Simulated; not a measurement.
**Single-point calculation, with input and output: ZrS3**

- system: ZrS3 (P2₁/m, 8 atoms in the cell)
- method: DFT PBEsol, scalar-relativistic, plane waves, PAW, no spin polarisation

The structure derives from a Materials Project entry. Figures and captions count atoms from 1; the log counts them from 0 in places.

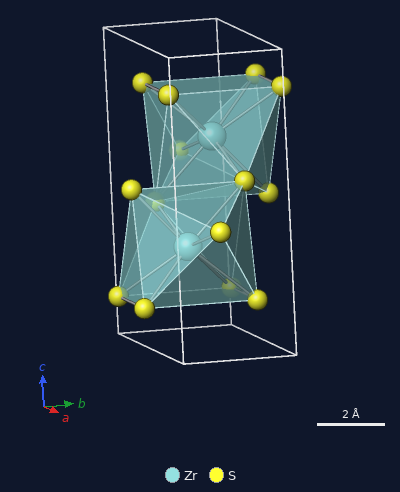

The structure (polyhedral view of the cell of the calculation, seen slightly off an axis; polyhedra are completed across the faces of the cell). An atom can appear more than once, as a periodic image.

## Input
```yaml
crystal:
  lattice:
    - [5.1784842734, 0.0, 0.0]
    - [0.0, 3.65162466, 0.0]
    - [-1.1882176588, 0.0, 9.120816197]
  atoms:
    - { symbol: Zr, position: [0.28475845, 0.75, 0.65178673] }
    - { symbol: Zr, position: [0.71524155, 0.25, 0.34821327] }
    - { symbol: S, position: [0.87426438, 0.75, 0.17590559] }
    - { symbol: S, position: [0.12573562, 0.25, 0.82409441] }
    - { symbol: S, position: [0.23786358, 0.25, 0.44720625] }
    - { symbol: S, position: [0.76213642, 0.75, 0.55279375] }
    - { symbol: S, position: [0.52338434, 0.25, 0.82381262] }
    - { symbol: S, position: [0.47661566, 0.75, 0.17618738] }
basis:
  ecutwfc: 420
kpoints:
  mp_grid: { grid: [4, 6, 2] }
hamiltonian:
  xc: pbesol
scf:
  occupations: { method: gaussian, width: 0.1 }
output:
  forces: true
  stress: true
  eigenvalues: true
```

Run on 4 threads of Intel Xeon (Sapphire Rapids), 32 GiB of memory available, shared host.

Run as:
```bash
dft run input.yaml --threads 4 --pin off --max-ram 9216MiB --backend cpu --events-out ev --progress --plain --runs-dir out
```

## The program's output
```
Engine: dft, x86_64-unknown-linux-gnu
Pseudopotentials: kind: paw
Pseudopotential: Zr, paw, valence charge 12, recommended cutoff 420 eV (normal), Zr.paw
Pseudopotential: S, paw, valence charge 6, recommended cutoff 420 eV (normal), S.paw
Functional definition: PBEsol
  exchange = pbesol_x
  correlation = pbesol_c
Crystal: 8 atoms, lattice volume = 172.474 Å³
Basis set: ecut = 420 eV, 3389 PW (Γ), exchange–correlation on 72×50×128 points (8 copies of the dense FFT grid, shifted against one another)
Bands: 38, of which v1, the nominal top of the filled ones, is band 30 counted from 1 (29 counted from 0)
Symmetry: 4 space group operations
Space group: P21/m (ITA 11), of the structure as read, at distance tolerance 5.6e-5 Å
k-points: 24 of 48
Non-local potential: Zr, projectors of the file, l = 0: 3, l = 1: 2, l = 2: 2, l = 3: 2
Non-local potential: S, projectors of the file, l = 0: 2, l = 1: 2, l = 2: 2
PAW form: soft (Blöchl's): semilocal exchange-correlation on the pseudo side does not see the compensation charge
PAW frozen core: Zr, regenerated for the run's functional, and the local potential with it (the file was generated under x = pbe(κ = 0.804, μ = 0.2195149727645171), c = pbe(β = 0.06672455060314922))
PAW frozen core: S, regenerated for the run's functional, and the local potential with it (the file was generated under x = pbe(κ = 0.804, μ = 0.2195149727645171), c = pbe(β = 0.06672455060314922))
PAW one-centre angular grid: Zr, 590 points (default); XC on 64 Gauss nodes
PAW one-centre angular grid: S, 110 points (default); XC on 64 Gauss nodes
Initial density: superposition of atomic densities (neutral atoms: chi_scale 0, normalization atom), corrected by the library's trained network
Initial wavefunctions: pseudopotential atomic-orbital guess
Functional: x = pbesol(κ = 0.804, μ = 0.12345679012345678), c = pbesol(β = 0.046)
SCF iter   1: F=—  HF=-13576.940443 eV  |F-HF|=—  |Δ(HF+E_count)|=         —  Δρ=7.17e-3  dr2=2.38e-1  ethr=1.77e-3  ⟨swp⟩=5.8  Hψ=3870  notcnv=0
preconditioner: auto → Resta (q_TF=auto, 2.288 Å⁻¹)  ε∞=6.1  [insulator: Δε(μ)=0.966 eV  Ē_g=8.327 eV  σ=0.100 eV  W_gap=1.00  n_scr=40 (ndim 8)  ℏωp=18.8 eV  f_vac=0.023  D(μ)=0.00/eV (n_scr^D=0)  ε∞_Penn≈6.1]
SCF iter   2: F=—  HF=-13576.908491 eV  |F-HF|=—  |Δ(HF+E_count)|=   3.20e-2  Δρ=2.56e-3  dr2=1.12e-2  ethr=3.96e-4  ⟨swp⟩=1.8  Hψ=1174  notcnv=0  defer=33
SCF iter   3: F=—  HF=-13576.908517 eV  |F-HF|=—  |Δ(HF+E_count)|=   2.64e-5  Δρ=1.36e-3  dr2=3.33e-3  ethr=1.87e-5  ⟨swp⟩=2.6  Hψ=1385  notcnv=0  defer=15
automatic band count: iteration 3 solves 37 bands in place of 38: the levels show a gap, and the empty bands left out lie too high to hold charge; the band table lists the bands solved (type scf.n_extra_bands for more)
SCF iter   4: F=—  HF=-13576.908674 eV  |F-HF|=—  |Δ(HF+E_count)|=   1.56e-4  Δρ=1.97e-4  dr2=1.06e-4  ethr=5.55e-6  ⟨swp⟩=2.0  Hψ=1333  notcnv=0  defer=15
SCF iter   5: F=—  HF=-13576.908688 eV  |F-HF|=—  |Δ(HF+E_count)|=   1.46e-5  Δρ=7.47e-5  dr2=1.09e-5  ethr=1.77e-7  ⟨swp⟩=2.4  Hψ=1356  notcnv=0  defer=15
SCF iter   6: F=—  HF=-13576.908626 eV  |F-HF|=—  |Δ(HF+E_count)|=   6.27e-5  Δρ=1.78e-5  dr2=8.53e-7  ethr=1.81e-8  ⟨swp⟩=2.0  Hψ=1331  notcnv=0  defer=15
SCF iter   7: F=-13576.908626 eV  HF=-13576.908626 eV  |F-HF|=3.42e-8  |Δ(HF+E_count)|=   3.13e-7  Δρ=4.55e-6  dr2=5.90e-8  ethr=1.67e-10  ⟨swp⟩=9.8  Hψ=4165  notcnv=0
SCF 1 converged in 7 iterations: F = -13576.908626 eV  dr2 = 5.90e-8
  greatest PAW one-centre occupation: 0.996 electrons in one spin orbital (limit 2), on the Zr atom at site 1 (counted from 0), in its partial waves of l = 0
```

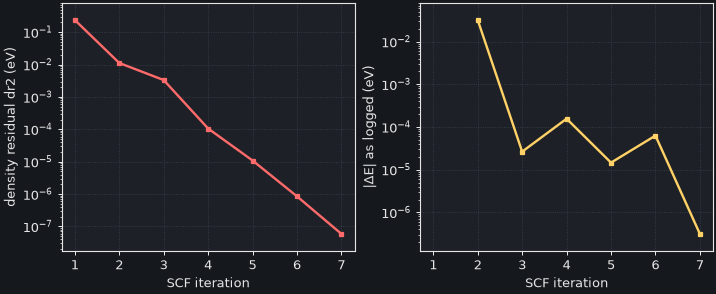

Convergence of the self-consistent field: density residual dr2 and size of the energy change against the SCF iteration. The residual falls at every step.

```
SCF converged after 7 iterations
Free energy (F): -13576.908626 eV
Harris-Foulkes:  -13576.908626 eV  (|F-HF|=3.42e-8)
Internal energy: -13576.908626 eV  (E = F + TS)
E sigma→0 (E₀):  -13576.908626 eV
Fermi energy:    7.435125 eV
--- Per-component energies (eV) ---
  E_band       = -327.896194
  E_kinetic    = 1305.542507
  E_local      = -3162.210982  (includes V_loc(G=0)·N_el)
  E_nonlocal   = 332.074086
  E_hartree    = 1147.198190
  E_xc         = -898.846489
  E_vxc        = -906.379380  (∫ρ·V_xc dr)
  E_paw        = -9303.848110  (= ΣΔE_a)
  E_vpaw       = -191.317892  (= ΣTr[D̂ρ^β])
  E_aug_tail   = 0.000055  (compensation charges beyond the density's cutoff)
  E_ewald      = -2997.521021
  E_core_change = 0.703137  (= ΣΔE_core)
  E_smearing   = -0.000000  (= −TS)
  E_closure    = 0.000000  (closes the sum)
  Σ components = -13576.908626   (vs F -13576.908626, Δ=0.00e0)
--- Forces (eV/Å), atoms counted from 1 ---
  atom   1  Zr    -0.00281877     0.00000000    -0.04151271
  atom   2  Zr     0.00281877     0.00000000     0.04151271
  atom   3  S      0.23404652     0.00000000     0.19075072
  atom   4  S     -0.23404652     0.00000000    -0.19075072
  atom   5  S     -0.00021546     0.00000000     0.00190425
  atom   6  S      0.00021546     0.00000000    -0.00190425
  atom   7  S      0.23513714     0.00000000    -0.17818201
  atom   8  S     -0.23513714     0.00000000     0.17818201
  max |Σ_I F_I| component: 2.78e-17 eV/Å
--- Stress (GPa, compression-positive) ---
       -1.735566       0.000000       0.026184
        0.000000      -3.035825       0.000000
        0.026184       0.000000      -2.311152
  P = ⅓ Tr σ = -2.3608 GPa (-23.608 kbar)
--- Band table (eV; the first three rows and the last of 24) ---
  k-point 0: bands = ["-41.6035", "-41.6004", "-19.8058", "-19.7639", "-19.6522", "-19.6416", "-19.5742", "-19.5458", "-8.0488", "-7.8169", "-5.3866", "-4.2776", "-3.0382", "-3.0145", "1.2863", "1.5644", "2.3936", "2.6247", "2.6935", "3.3949", "3.5430", "4.6197", "5.0023", "5.9194", "6.4497", "6.4533", "6.5037", "6.5821", "6.7904", "6.8871", "8.0376", "8.4363", "10.2439", "10.3338", "10.6271", "10.8783", "11.0241"]
  k-point 1: bands = ["-41.6035", "-41.6004", "-19.8056", "-19.7641", "-19.6522", "-19.6416", "-19.5742", "-19.5458", "-7.9719", "-7.9037", "-5.3699", "-4.2777", "-3.0416", "-3.0111", "1.4486", "1.5776", "1.6949", "2.6898", "3.2941", "3.4245", "3.5006", "4.8163", "5.0453", "5.5102", "6.3472", "6.4611", "6.5682", "6.6199", "6.7407", "6.8618", "7.9557", "8.5385", "10.2242", "10.3539", "10.5333", "10.8742", "10.9758"]
  k-point 2: bands = ["-41.6005", "-41.5979", "-19.7907", "-19.7602", "-19.7021", "-19.6992", "-19.5667", "-19.5421", "-7.9440", "-7.7596", "-5.3063", "-4.2763", "-2.9892", "-2.9691", "1.4374", "1.5258", "2.5890", "2.6000", "2.8491", "3.1934", "3.5120", "4.3957", "4.5223", "5.8003", "5.8978", "5.9398", "6.1351", "6.4326", "6.4813", "6.4864", "8.7211", "9.0499", "10.3400", "10.4857", "10.5975", "10.6601", "10.8117"]
  k-point 23: bands = ["-41.5908", "-41.5908", "-19.8696", "-19.8696", "-19.7341", "-19.7341", "-19.5440", "-19.5440", "-7.5006", "-7.5006", "-4.4665", "-4.4665", "-3.5612", "-3.5612", "1.9259", "1.9259", "3.1972", "3.1972", "3.6600", "3.6600", "3.8180", "3.8180", "4.0335", "4.0335", "5.0743", "5.0743", "5.4478", "5.4478", "5.9471", "5.9471", "8.8344", "8.8344", "10.1532", "10.1532", "10.3302", "10.3302", "11.0260"]
```

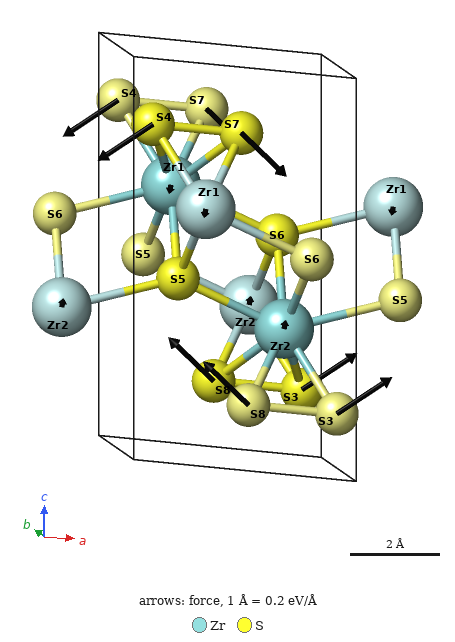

Forces on the atoms as black arrows (ball-and-stick view of the cell of the calculation, seen slightly off an axis; neighbours outside the cell are drawn fainter; atoms are numbered from 1 in the order of the input); the smallest are left out. The largest act on S3, S4 (0.30 eV/Å); S7, S8 (0.30 eV/Å). The geometry is not a stationary point of this energy.

## Results in brief

- outcome: converged
- space group (tolerance 0.01 Å): P2₁/m (11)
- electrons treated: 60
- free energy: −13576.9086 eV
- Fermi energy: 7.435 eV
- gap on the k-point mesh: 1.05 eV
- pressure: −2.36 GPa
- largest force (length of the vector): 0.302 eV/Å
- wall time: 1.8 s (CPU time 6.3 s)
- peak memory: 0.61 GiB
